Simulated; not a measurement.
# Vibrational modes of SiO₂

SiO₂ (space group P3₂21, No. 154). Drawn is one of the zone-centre modes. The arrows give direction and relative size of each atom's displacement. Modes computed with PBE+D3(BJ) by linear response (a plane-wave cutoff of 420 eV and 6 × 6 × 4 k-points), at the computed lattice constants.

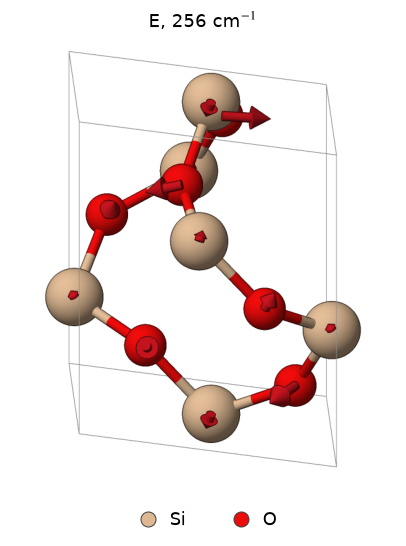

The E mode at 256 cm⁻¹ is twofold, so the motion can also point elsewhere; in it O has 89 % of the kinetic energy.

The run (DFPT phonons, PBE+D3(BJ), SiO2, 9 atoms, k-mesh 6×6×4, cutoff 420 eV) took 34 s on 8 threads of Intel Xeon at 2.60GHz (Ice Lake), shared host.
